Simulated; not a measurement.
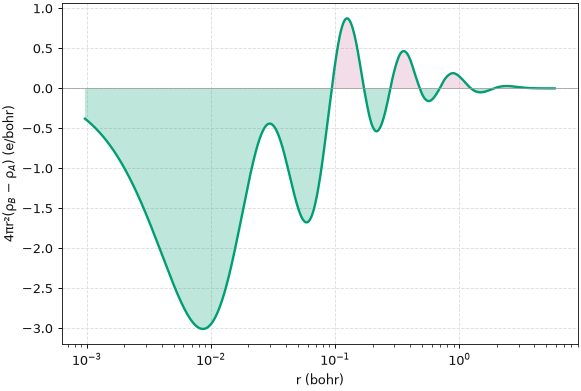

The Te⁴⁺ ion in [Kr] 4d10 5s2 was computed with two values of the speed of light (atomic units): c = 116.481; c = 137.036. Theory: Dirac Kohn-Sham, PBEsol, spin-unpolarised, spherical densities, point nucleus (computed with the in-house radial solver).

The plot shows the radial density of run B less that of run A; on the logarithmic r axis, areas aren't charges.

> Which run is A and which is B? Where does the charge move?

A is c = 116.481; B is c = 137.036. B holds 0.19 electrons more than A where the difference is positive (most at r = 0.13 bohr) and 0.19 electrons fewer where it is negative (most at r = 0.0086 bohr), with no net change.

Run times: of two timed runs behind this, the shorter took 0.17 s of wall time and the longer 0.18 s, on one thread (processor not recorded).
